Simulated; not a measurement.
# C8H10O: one molecule under many settings

How do the results and run time of C8H10O respond when the settings are drawn wide?

Method: the settings change from run to run; program: unnamed code, Gaussian basis.

## (1) The molecule

An earlier PBE0-D4 in a triple-zeta def2 set relaxation fixed the geometry.

SMILES `CCOc1ccccc1`, 19 atoms, charge 0, spin multiplicity 1.

Atoms are counted from 1 here; the program's logs count them from 0.

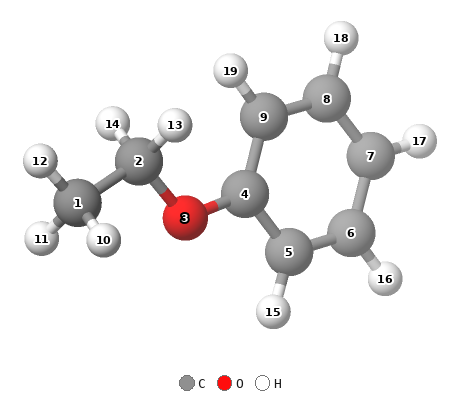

The structure; carbon grey, oxygen red, hydrogen white; atoms are numbered from 1 in the order of the file.

## (2) PBE0/aug-cc-pVTZ

Set apart from the defaults: coordinates scaled by 0.96, high accuracy.

in.yaml

```yaml
crystal:
  periodic: [false, false, false]
  atoms:
    - {symbol: C, position_ang: [2.398955, -0.822389, -1.943593]}
    - {symbol: C, position_ang: [1.552242, -0.806457, -0.771736]}
    - {symbol: O, position_ang: [0.560819, 0.093574, -0.988169]}
    - {symbol: C, position_ang: [-0.318943, 0.276048, -0.051375]}
    - {symbol: C, position_ang: [-1.272517, 1.178510, -0.311413]}
    - {symbol: C, position_ang: [-2.212786, 1.430065, 0.588339]}
    - {symbol: C, position_ang: [-2.221107, 0.789824, 1.759633]}
    - {symbol: C, position_ang: [-1.273231, -0.104839, 2.013249]}
    - {symbol: C, position_ang: [-0.319908, -0.369315, 1.117942]}
    - {symbol: H, position_ang: [2.815036, 0.124292, -2.112462]}
    - {symbol: H, position_ang: [1.850765, -1.098884, -2.792644]}
    - {symbol: H, position_ang: [3.179427, -1.509966, -1.813659]}
    - {symbol: H, position_ang: [2.102229, -0.532378, 0.084207]}
    - {symbol: H, position_ang: [1.137384, -1.759018, -0.596114]}
    - {symbol: H, position_ang: [-1.253453, 1.669664, -1.228104]}
    - {symbol: H, position_ang: [-2.948758, 2.134219, 0.374000]}
    - {symbol: H, position_ang: [-2.959809, 0.989006, 2.463890]}
    - {symbol: H, position_ang: [-1.266309, -0.612474, 2.922033]}
    - {symbol: H, position_ang: [0.409928, -1.073610, 1.340216]}
basis:
  gaussian: {orbitals: aug-cc-pVTZ}
hamiltonian: {xc: {name: PBE0}}
accuracy: high
output: {forces: true}
```

Started as:

```bash
$ dft run in.yaml --threads 2 --pin off --events-out ev --progress --plain --max-ram 22528MiB --backend cuda --devices 0, --max-vram 18GiB
```

Log, shortened:

```text
Functional definition: PBE0
  name "PBE0"
  cite "Adamo & Barone, J. Chem. Phys. 110, 6158 (1999) doi:10.1063/1.478522"
  cite "Perdew, Burke & Ernzerhof, Phys. Rev. Lett. 77, 3865 (1996) doi:10.1103/PhysRevLett.77.3865"
  parent pbe
[...]
9420 factors; integrals over basis functions are off by at most 1.4e-8 eV
[...]
mean field -10496.14635920 eV, -385.7262641571 hartree, gradient 3.1e-8 eV, S^2 0.000000; 0 other end points of the search recorded, 0 dependent functions left out
[...]
reference -10496.14636576 eV, -385.7262643980 hartree; 33, 33 occupied and 611, 611 virtual orbitals, 9420 factors
Total energy: -10496.14636576 eV, -385.7262643980 hartree
Atom 0 at     2.398955    -0.822389    -1.943593 Å, force     0.413064    -0.160772    -0.298723 eV/Å
Atom 1 at     1.552242    -0.806457    -0.771736 Å, force     0.272252    -0.298324     0.143025 eV/Å
Atom 2 at     0.560819     0.093574    -0.988169 Å, force     0.301861     0.973768    -2.213240 eV/Å
Atom 3 at    -0.318943     0.276048    -0.051375 Å, force     0.266254    -0.009347    -0.372979 eV/Å
Atom 4 at    -1.272517     1.178510    -0.311413 Å, force    -0.136570     0.779614    -1.216895 eV/Å
Atom 5 at    -2.212786     1.430065     0.588339 Å, force    -1.167388     1.085053    -0.284793 eV/Å
Atom 6 at    -2.221107     0.789824     1.759633 Å, force    -1.199567     0.345998     1.104207 eV/Å
Atom 7 at    -1.273231    -0.104839     2.013249 Å, force     0.025177    -0.779946     1.373871 eV/Å
Atom 8 at    -0.319908    -0.369315     1.117942 Å, force     1.025105    -1.030721     0.389926 eV/Å
Atom 9 at     2.815036     0.124292    -2.112462 Å, force     0.686151     1.482906    -0.309550 eV/Å
Atom 10 at     1.850765    -1.098884    -2.792644 Å, force    -0.826183    -0.435731    -1.376000 eV/Å
Atom 11 at     3.179427    -1.509966    -1.813659 Å, force     1.269069    -1.066959     0.119803 eV/Å
Atom 12 at     2.102229    -0.532378     0.084207 Å, force     0.904579     0.342230     1.379931 eV/Å
Atom 13 at     1.137384    -1.759018    -0.596114 Å, force    -0.581185    -1.546261     0.333324 eV/Å
Atom 14 at    -1.253453     1.669664    -1.228104 Å, force     0.029611     0.825799    -1.537307 eV/Å
Atom 15 at    -2.948758     2.134219     0.374000 Å, force    -1.244386     1.185043    -0.351790 eV/Å
Atom 16 at    -2.959809     0.989006     2.463890 Å, force    -1.246837     0.336262     1.188370 eV/Å
Atom 17 at    -1.266309    -0.612474     2.922033 Å, force     0.004748    -0.849617     1.531027 eV/Å
Atom 18 at     0.409928    -1.073610     1.340216 Å, force     1.204244    -1.178995     0.397792 eV/Å
Dipole moment:     0.214843    -0.176284     0.013214 e Å
```

It took 25 s on 1 × H100 (card shared with other runs) with 2 threads of AMD EPYC 7R13, shared host; peak host memory 2.9 GiB.

Largest force 2.437 eV/Å, dipole 1.34 D.

## (3) B3LYP5/cc-pVTZ-DK

Options: unrestricted orbitals.

in.yaml

```yaml
crystal:
  periodic: [false, false, false]
  atoms:
    - {symbol: C, position_ang: [2.498911, -0.856655, -2.024576]}
    - {symbol: C, position_ang: [1.616918, -0.840059, -0.803892]}
    - {symbol: O, position_ang: [0.584187, 0.097473, -1.029342]}
    - {symbol: C, position_ang: [-0.332232, 0.287550, -0.053516]}
    - {symbol: C, position_ang: [-1.325538, 1.227614, -0.324389]}
    - {symbol: C, position_ang: [-2.304985, 1.489651, 0.612853]}
    - {symbol: C, position_ang: [-2.313653, 0.822733, 1.832951]}
    - {symbol: C, position_ang: [-1.326282, -0.109208, 2.097134]}
    - {symbol: C, position_ang: [-0.333237, -0.384703, 1.164523]}
    - {symbol: H, position_ang: [2.932330, 0.129471, -2.200482]}
    - {symbol: H, position_ang: [1.927880, -1.144671, -2.909004]}
    - {symbol: H, position_ang: [3.311903, -1.572881, -1.889228]}
    - {symbol: H, position_ang: [2.189822, -0.554560, 0.087716]}
    - {symbol: H, position_ang: [1.184775, -1.832310, -0.620952]}
    - {symbol: H, position_ang: [-1.305680, 1.739233, -1.279275]}
    - {symbol: H, position_ang: [-3.071623, 2.223145, 0.389583]}
    - {symbol: H, position_ang: [-3.083134, 1.030215, 2.566552]}
    - {symbol: H, position_ang: [-1.319072, -0.637993, 3.043784]}
    - {symbol: H, position_ang: [0.427008, -1.118343, 1.396058]}
basis:
  gaussian: {orbitals: cc-pVTZ-DK}
magnetization: {spin_polarized: true, initial_magnetization: 0}
hamiltonian: {xc: {name: B3LYP5}}
output: {forces: true}
```

Same command.

Log:

```text
Functional definition: B3LYP5
  name "B3LYP5"
  cite "Stephens, Devlin, Chabalowski & Frisch, J. Phys. Chem. 98, 11623 (1994) doi:10.1021/j100096a001"
  cite "Becke, Phys. Rev. A 38, 3098 (1988) doi:10.1103/PhysRevA.38.3098"
  cite "Lee, Yang & Parr, Phys. Rev. B 37, 785 (1988) doi:10.1103/PhysRevB.37.785"
  cite "Vosko, Wilk & Nusair, Can. J. Phys. 58, 1200 (1980) doi:10.1139/p80-159"
  parameter a0 = 0.2
  parameter ax = 0.72
  parameter ac = 0.81
  exchange = (1 - a0 - ax)*slater_x + ax*b88_x + a0*exact_x
  correlation = (1 - ac)*vwn5_c + ac*lyp_c
2087 factors; their error is unknown
mean field evaluation 1: about -10493.1058 eV, gradient 5.7e1 eV
mean field evaluation 2: about -10487.2502 eV, gradient 6.5e1 eV
mean field evaluation 4: about -10507.9362 eV, gradient 4.8e0 eV
mean field evaluation 8: about -10508.0538 eV, gradient 8.0e-2 eV
mean field evaluation 16: about -10508.0268 eV, gradient 3.8e-4 eV
mean field -10508.02681612 eV, -386.1628628962 hartree, gradient 3.0e-5 eV, S^2 0.000000; 0 other end points of the search recorded, 0 dependent functions left out
the calculation of the forces begins
reference -10508.02714759 eV, -386.1628750771 hartree; 33, 33 occupied and 377, 377 virtual orbitals, 2087 factors
Total energy: -10508.02714759 eV, -386.1628750771 hartree
Relativity: scalar
Atom 0 at     2.498911    -0.856655    -2.024576 Å, force     0.163448    -0.020973    -0.196015 eV/Å
Atom 1 at     1.616918    -0.840059    -0.803892 Å, force     0.208479    -0.263831     0.177482 eV/Å
Atom 2 at     0.584187     0.097473    -1.029342 Å, force     0.012463     0.135998    -0.261521 eV/Å
Atom 3 at    -0.332232     0.287550    -0.053516 Å, force    -0.174092     0.066794     0.127473 eV/Å
Atom 4 at    -1.325538     1.227614    -0.324389 Å, force    -0.032727     0.125103    -0.179666 eV/Å
Atom 5 at    -2.304985     1.489651     0.612853 Å, force    -0.172322     0.164441    -0.052136 eV/Å
Atom 6 at    -2.313653     0.822733     1.832951 Å, force    -0.158604     0.041825     0.154277 eV/Å
Atom 7 at    -1.326282    -0.109208     2.097134 Å, force    -0.007998    -0.113851     0.215525 eV/Å
Atom 8 at    -0.333237    -0.384703     1.164523 Å, force     0.134595    -0.159053     0.094072 eV/Å
Atom 9 at     2.932330     0.129471    -2.200482 Å, force    -0.011620    -0.044407    -0.005180 eV/Å
Atom 10 at     1.927880    -1.144671    -2.909004 Å, force     0.034274     0.013684     0.027442 eV/Å
Atom 11 at     3.311903    -1.572881    -1.889228 Å, force    -0.019238     0.026610    -0.020386 eV/Å
Atom 12 at     2.189822    -0.554560     0.087716 Å, force    -0.019125    -0.031033    -0.052942 eV/Å
Atom 13 at     1.184775    -1.832310    -0.620952 Å, force     0.041959     0.047435    -0.008919 eV/Å
Atom 14 at    -1.305680     1.739233    -1.279275 Å, force    -0.004790    -0.029680     0.061167 eV/Å
Atom 15 at    -3.071623     2.223145     0.389583 Å, force     0.042415    -0.041947     0.015246 eV/Å
Atom 16 at    -3.083134     1.030215     2.566552 Å, force     0.043477    -0.010987    -0.042932 eV/Å
Atom 17 at    -1.319072    -0.637993     3.043784 Å, force    -0.002297     0.030902    -0.052518 eV/Å
Atom 18 at     0.427008    -1.118343     1.396058 Å, force    -0.078297     0.062969    -0.000469 eV/Å
Dipole moment:     0.207583    -0.181214     0.032855 e Å
```

Wall time 7 s (1 × H100 (card shared with other runs) with 2 threads of AMD EPYC 7R13, shared host); peak host memory 1 GiB.

Largest force 0.380 eV/Å, dipole 1.33 D, ⟨S²⟩ 0.000.

## (4) CCSD(T)/def2-TZVP

This run has the search for lower states set to full.

in.yaml, as its differences from that of step 3:

```diff
@@ -23,5 +23,5 @@
 basis:
-  gaussian: {orbitals: cc-pVTZ-DK}
-magnetization: {spin_polarized: true, initial_magnetization: 0}
-hamiltonian: {xc: {name: B3LYP5}}
-output: {forces: true}
+  gaussian: {orbitals: def2-TZVP}
+hamiltonian: {xc: {name: HF}}
+correlation: {method: ccsd_t}
+scf: {lower_state_search: full}
```

Same command.

Log, shortened:

```text
Functional definition: HF
  name "HF"
  cite "Fock, Z. Phys. 61, 126 (1930) doi:10.1007/BF01340294"
  parent pbe
[...]
2298 factors; integrals over basis functions are off by at most 1.2e-3 eV
[...]
mean field -10442.76703231 eV, -383.7646100756 hartree, gradient 1.6e-6 eV, S^2 0.000000; 0 other end points of the search recorded, 0 dependent functions left out; unrestricted orbitals would lower it
9 core orbitals not correlated: weight in the atoms' cores, before any rotation towards them, 1.000 or more for the frozen orbitals, at most 0.000 for the correlated occupied ones
reference -10442.76703231 eV, -383.7646100756 hartree; 24, 24 occupied and 306, 306 virtual orbitals, 2298 factors
second order -40.78067106 eV of doubles, -0.00000000 eV of singles
cycle   1  -40.77036178 eV  change    1.0e-2 eV  update   1.5e-1
[...]
cycle   9  -42.05667312 eV  change   -4.1e-5 eV  update   4.6e-5
perturbative correction -2.03137162 eV, -0.0746515301 hartree
Total energy: -10486.85507705 eV, -385.3848158357 hartree
```

Wall time 11 s (1 × H100 (card shared with other runs) with 2 threads of AMD EPYC 7R13, shared host); peak host memory 0.89 GiB.

T1 0.011.

## (5) r2SCAN/def2-SVPD

Options: atoms shaken by 0.03 Å, relativity set to none.

in.yaml

```yaml
crystal:
  periodic: [false, false, false]
  atoms:
    - {symbol: C, position_ang: [2.457541, -0.857627, -2.056567]}
    - {symbol: C, position_ang: [1.662372, -0.818297, -0.815973]}
    - {symbol: O, position_ang: [0.564713, 0.065584, -0.999458]}
    - {symbol: C, position_ang: [-0.352530, 0.297955, -0.074813]}
    - {symbol: C, position_ang: [-1.302758, 1.219418, -0.393653]}
    - {symbol: C, position_ang: [-2.265572, 1.468659, 0.560443]}
    - {symbol: C, position_ang: [-2.328512, 0.793211, 1.900481]}
    - {symbol: C, position_ang: [-1.278249, -0.074922, 2.061933]}
    - {symbol: C, position_ang: [-0.321327, -0.373000, 1.134845]}
    - {symbol: H, position_ang: [2.914724, 0.091718, -2.227725]}
    - {symbol: H, position_ang: [1.955587, -1.175690, -2.858117]}
    - {symbol: H, position_ang: [3.337249, -1.597847, -1.885450]}
    - {symbol: H, position_ang: [2.193127, -0.572393, 0.066590]}
    - {symbol: H, position_ang: [1.167786, -1.804553, -0.648708]}
    - {symbol: H, position_ang: [-1.265054, 1.773382, -1.265334]}
    - {symbol: H, position_ang: [-3.060886, 2.204096, 0.379856]}
    - {symbol: H, position_ang: [-3.072364, 1.059328, 2.532063]}
    - {symbol: H, position_ang: [-1.383923, -0.665194, 3.054090]}
    - {symbol: H, position_ang: [0.412494, -1.117275, 1.395741]}
basis:
  gaussian: {orbitals: def2-SVPD}
hamiltonian: {xc: {name: r2SCAN}, pseudopotentials: {relativity: none}}
output: {forces: true}
```

Started as:

```bash
$ dft run in.yaml --threads 2 --pin off --events-out ev --progress --plain --max-ram 22528MiB --backend cpu
```

Log, shortened:

```text
Functional definition: r2SCAN
  name "r2SCAN"
  cite "Furness, Kaplan, Ning, Perdew & Sun, J. Phys. Chem. Lett. 11, 8208 (2020) doi:10.1021/acs.jpclett.0c02405"
  cite "Furness, Kaplan, Ning, Perdew & Sun, J. Phys. Chem. Lett. 11, 9248 (2020) doi:10.1021/acs.jpclett.0c03077"
  parent r2scan
[...]
2177 factors; their error is unknown
[...]
mean field -10491.41040909 eV, -385.5522212007 hartree, gradient 2.8e-5 eV, S^2 0.000000; 0 other end points of the search recorded, 0 dependent functions left out
[...]
reference -10491.41042570 eV, -385.5522218112 hartree; 33, 33 occupied and 230, 230 virtual orbitals, 2177 factors
Total energy: -10491.41042570 eV, -385.5522218112 hartree
Atom 0 at     2.457541    -0.857627    -2.056567 Å, force     4.199956    -0.492878     3.468881 eV/Å
Atom 1 at     1.662372    -0.818297    -0.815973 Å, force    -2.652123    -1.481375    -0.282829 eV/Å
[...]
Atom 9 at     2.914724     0.091718    -2.227725 Å, force     0.402360     1.029671    -0.398437 eV/Å
Atom 10 at     1.955587    -1.175690    -2.858117 Å, force    -2.416300    -1.277836    -3.478503 eV/Å
Atom 11 at     3.337249    -1.597847    -1.885450 Å, force    -1.261315     1.025966    -0.266625 eV/Å
Atom 12 at     2.193127    -0.572393     0.066590 Å, force     0.987452     0.526342     1.182358 eV/Å
Atom 13 at     1.167786    -1.804553    -0.648708 Å, force     0.532943    -0.027324     0.133356 eV/Å
Atom 14 at    -1.265054     1.773382    -1.265334 Å, force     0.110263     1.026500    -2.112674 eV/Å
Atom 15 at    -3.060886     2.204096     0.379856 Å, force     0.172348     0.002738    -0.231610 eV/Å
Atom 16 at    -3.072364     1.059328     2.532063 Å, force    -2.353316     0.554307     2.400169 eV/Å
Atom 17 at    -1.383923    -0.665194     3.054090 Å, force     0.879811     0.661298    -1.418331 eV/Å
Atom 18 at     0.412494    -1.117275     1.395741 Å, force     0.403904    -0.234766    -0.156652 eV/Å
Dipole moment:     0.276172    -0.169617    -0.049175 e Å
```

Run time: 12 s. Hardware: 2 threads of AMD EPYC 7R13, shared host; peak memory 0.5 GiB.

Largest force 7.512 eV/Å, dipole 1.57 D.

## (6) RPBE/STO-3G

Set apart from the defaults: charge +1, multiplicity 2, D3(BJ) with three-body dispersion.

in.yaml

```yaml
crystal:
  periodic: [false, false, false]
  atoms:
    - {symbol: C, position_ang: [2.498911, -0.856655, -2.024576]}
    - {symbol: C, position_ang: [1.616918, -0.840059, -0.803892]}
    - {symbol: O, position_ang: [0.584187, 0.097473, -1.029342]}
    - {symbol: C, position_ang: [-0.332232, 0.287550, -0.053516]}
    - {symbol: C, position_ang: [-1.325538, 1.227614, -0.324389]}
    - {symbol: C, position_ang: [-2.304985, 1.489651, 0.612853]}
    - {symbol: C, position_ang: [-2.313653, 0.822733, 1.832951]}
    - {symbol: C, position_ang: [-1.326282, -0.109208, 2.097134]}
    - {symbol: C, position_ang: [-0.333237, -0.384703, 1.164523]}
    - {symbol: H, position_ang: [2.932330, 0.129471, -2.200482]}
    - {symbol: H, position_ang: [1.927880, -1.144671, -2.909004]}
    - {symbol: H, position_ang: [3.311903, -1.572881, -1.889228]}
    - {symbol: H, position_ang: [2.189822, -0.554560, 0.087716]}
    - {symbol: H, position_ang: [1.184775, -1.832310, -0.620952]}
    - {symbol: H, position_ang: [-1.305680, 1.739233, -1.279275]}
    - {symbol: H, position_ang: [-3.071623, 2.223145, 0.389583]}
    - {symbol: H, position_ang: [-3.083134, 1.030215, 2.566552]}
    - {symbol: H, position_ang: [-1.319072, -0.637993, 3.043784]}
    - {symbol: H, position_ang: [0.427008, -1.118343, 1.396058]}
basis:
  gaussian: {orbitals: STO-3G}
total_charge: 1
magnetization: {spin_polarized: true, initial_magnetization: 1}
hamiltonian: {xc: {name: RPBE}, dispersion: d3bjatm}
```

The command is unchanged.

Log:

```text
Functional definition: RPBE
  name "RPBE"
  cite "Hammer, Hansen & Nørskov, Phys. Rev. B 59, 7413 (1999) doi:10.1103/PhysRevB.59.7413"
  cite "Perdew, Burke & Ernzerhof, Phys. Rev. Lett. 77, 3865 (1996) doi:10.1103/PhysRevLett.77.3865"
  parameter kappa = 0.804
  parameter beta = 0.06672455060314922
  exchange = rpbe_x(kappa = kappa, mu = beta*pi^2/3)
  correlation = pbe_c(beta = beta)
785 factors; integrals over basis functions are off by at most 4.2e-5 eV
mean field evaluation 1: about -10370.3774 eV, gradient 9.0e0 eV
mean field evaluation 2: about -10369.6528 eV, gradient 1.3e1 eV
mean field evaluation 4: about -10370.8513 eV, gradient 1.2e0 eV
mean field evaluation 8: about -10370.5841 eV, gradient 1.1e-1 eV
mean field evaluation 16: about -10370.5843 eV, gradient 6.6e-4 eV
mean field -10370.58425645 eV, -381.1119419899 hartree, gradient 7.7e-5 eV, S^2 0.756803; 1 other end points of the search recorded, 0 dependent functions left out
reference -10370.58429197 eV, -381.1119432955 hartree; 33, 32 occupied and 22, 23 virtual orbitals, 785 factors
Total energy: -10372.92774162 eV, -381.1980634815 hartree
```

Run time: 2.1 s. Hardware: 2 threads of AMD EPYC 7R13, shared host.

⟨S²⟩ 0.757.

## (7) wB97X/def2-mTZVPP

Set apart from the defaults: charge +1, multiplicity 2, a grid of angular degree 47, finite nuclei, relativity set to none, high accuracy.

in.yaml, as its differences from that of step 6:

```diff
@@ -23,5 +23,7 @@
 basis:
-  gaussian: {orbitals: STO-3G}
+  gaussian: {orbitals: def2-mTZVPP, final_grid: {core_spheres: 20, valence_spheres: 16, degree: 47}, nuclear_model: gaussian}
 total_charge: 1
 magnetization: {spin_polarized: true, initial_magnetization: 1}
-hamiltonian: {xc: {name: RPBE}, dispersion: d3bjatm}
+hamiltonian: {xc: {name: wB97X}, pseudopotentials: {relativity: none}}
+accuracy: high
+output: {forces: true}
```

The command is unchanged.

Log, shortened:

```text
Functional definition: wB97X
  name "wB97X"
  cite "Chai & Head-Gordon, J. Chem. Phys. 128, 084106 (2008) doi:10.1063/1.2834918"
  cite "Becke, J. Chem. Phys. 107, 8554 (1997) doi:10.1063/1.475007"
[...]
  # The coefficients of nought are those of the uniform gas.
[...]
      + exact_x_lr(omega)
[...]
      + integral(e_c_pw_opposite_spin*poly(b97_u_opposite, 1, cos1, cos2, cos3, cos4))
5098 factors; integrals over basis functions are off by at most 2.0e-7 eV
639 factors; integrals over basis functions are off by at most 2.0e-9 eV
[...]
mean field -10498.29887497 eV, -385.8053676527 hartree, gradient 5.5e-8 eV, S^2 0.785009; 2 other end points of the search recorded, 0 dependent functions left out
[...]
reference -10498.29887127 eV, -385.8053675165 hartree; 33, 32 occupied and 193, 194 virtual orbitals, 5098 factors
Total energy: -10498.29887127 eV, -385.8053675165 hartree
[...]
Atom 9 at     2.932330     0.129471    -2.200482 Å, force     0.026862    -0.028590     0.016455 eV/Å
Atom 10 at     1.927880    -1.144671    -2.909004 Å, force     0.025200    -0.030758     0.015798 eV/Å
Atom 11 at     3.311903    -1.572881    -1.889228 Å, force    -0.059703     0.025530     0.039202 eV/Å
Atom 12 at     2.189822    -0.554560     0.087716 Å, force    -0.126639     0.126392    -0.095388 eV/Å
Atom 13 at     1.184775    -1.832310    -0.620952 Å, force    -0.107628     0.153829    -0.080301 eV/Å
Atom 14 at    -1.305680     1.739233    -1.279275 Å, force    -0.019089     0.021001    -0.010267 eV/Å
Atom 15 at    -3.071623     2.223145     0.389583 Å, force     0.036103    -0.023569    -0.008353 eV/Å
Atom 16 at    -3.083134     1.030215     2.566552 Å, force    -0.024246     0.009568     0.016979 eV/Å
Atom 17 at    -1.319072    -0.637993     3.043784 Å, force     0.025113    -0.002262    -0.033086 eV/Å
Atom 18 at     0.427008    -1.118343     1.396058 Å, force    -0.032169    -0.001182     0.047721 eV/Å
Dipole moment:    -0.278409    -0.014091     0.426842 e Å
```

Wall time 67 s (2 threads of AMD EPYC 7R13, shared host); peak memory 2.5 GiB.

Largest force 3.270 eV/Å, ⟨S²⟩ 0.785.

(Part 1 of 2 ends here.)
